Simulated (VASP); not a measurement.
# Optical absorption of CaO with and without excitons

Lime (CaO), space group Fm3̄m (No. 225), a = 4.813 Å. VASP solved the Bethe–Salpeter equation on G₀W₀ levels that start from PBE, with 3 filled and 4 empty bands. The dashed curve leaves the interaction of electron and hole out. All lines were widened by a Gaussian of 0.57 eV.

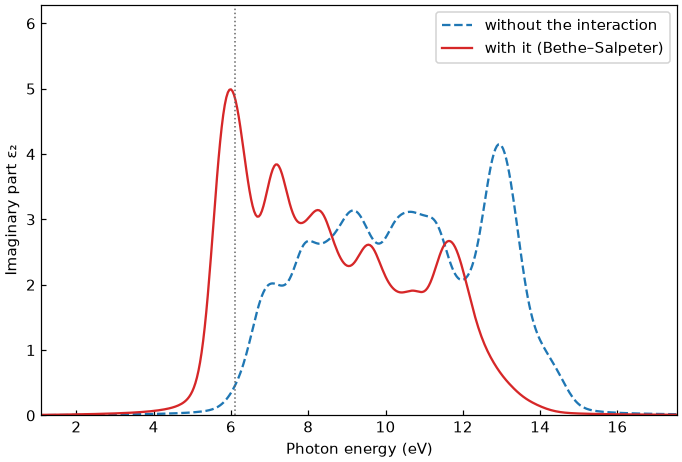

The dotted line marks the smallest vertical gap on the mesh, 6.09 eV. The run's lowest bright exciton lies at 5.67 eV, 0.42 eV below that gap: an electron and a hole bound to each other. The wide lines of the plot merge it with its neighbours. The interaction adds strength to the first part of the spectrum.

On a mesh of 10 × 10 × 10 k-points a binding energy isn't settled, but the trend is clear. Only the bands nearest the gap take part, so both curves lack strength, most of all at high energy.

Unless a measurement is named, the values are calculated.

Wall times in the study that this comes from, which may hold more runs than are used here (VASP, PBE, CaO, 2 atoms, k-mesh 10×10×10, cutoff 440 eV), all on 8 MPI ranks of Intel Xeon 6975P-C (Granite Rapids), shared host:

| run | bands | screening cutoff | runs | wall time |
| --- | --- | --- | --- | --- |
| SCF and bands | – | – | 1 | 4.8 s |
| empty bands | – | – | 1 | 6.6 s |
| ALGO = BSE | 64 | 100 eV | 2 | 3.4 to 6.2 min each |

Each time is that of one step. Some steps read the files of earlier runs, which need not all be listed here.
